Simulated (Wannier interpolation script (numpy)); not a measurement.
# The intrinsic spin Hall effect of SrHg

SrHg in the cubic space group Pm3̄m, with a = 3.955 Å. Bands with spin–orbit coupling from PBE in the unnamed code were turned into Wannier functions on 4 × 4 × 4 k-points and interpolated to 80 × 80 × 80 for the sum, with Fermi occupations at 100 K. In σ^z_xy the upper letter is the direction of the spin, the lower ones those of current and field. The unit, (ħ/e) S/cm, gives half the numbers of ħ/2e. In this cubic crystal one number holds for every such set of perpendicular axes, up to the sign.

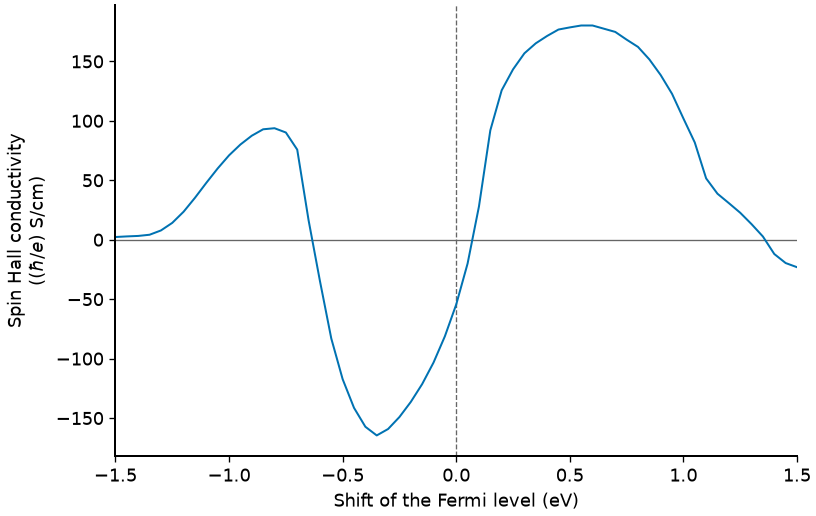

**How large is the spin Hall conductivity at the Fermi level?** −54 (ħ/e) S/cm.

**Does the sign change within the plot, and where?** Yes, at about −0.65, +0.05 and +1.35 eV.

**Would a small change of filling matter?** Yes: within ±0.1 eV the value runs from −103 to 28 (ħ/e) S/cm.

Quantum ESPRESSO, with its own potentials, gives −58 (ħ/e) S/cm for the same cell. Small kinks in the curve can come from the finite mesh. Shifting the Fermi level leaves the bands as they are, which real doping does only roughly. The sum holds the intrinsic contribution only, without scattering.

Unless a measurement is named, the values are calculated.

Run time: 59 s on 2 threads of Arm Neoverse V2, shared host (Wannier interpolation script, sums over meshes up to 80×80×80, PBE, spin-orbit, SrHg, 2 atoms, k-mesh 4×4×4, cutoff 420 eV). The earlier runs whose files it reads are not counted.
